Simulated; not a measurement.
# GeSe seen along its three axes

GeSe (space group Pnma, No. 62); a = 10.802 Å, b = 3.864 Å and c = 4.251 Å. Cell and atoms were relaxed with PBEsol.

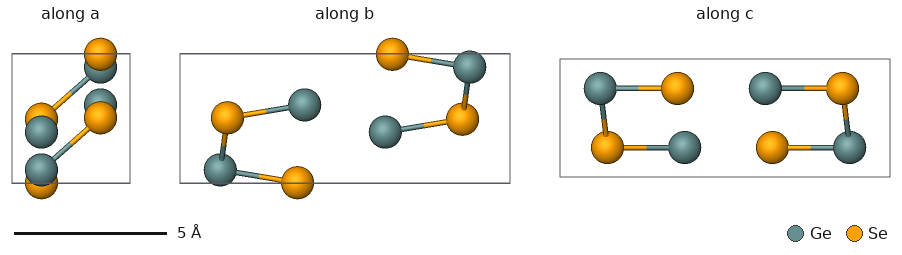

All three outlines are rectangles: b and c (3.86 by 4.25 Å) down a, a and c (10.80 by 4.25 Å) down b and a and b (10.80 by 3.86 Å) down c.

Run time: 76 s on 4 threads of Arm Neoverse V1, shared host (cell relaxation, PBEsol, GeSe, 8 atoms, k-mesh 2×6×6, cutoff 420 eV).
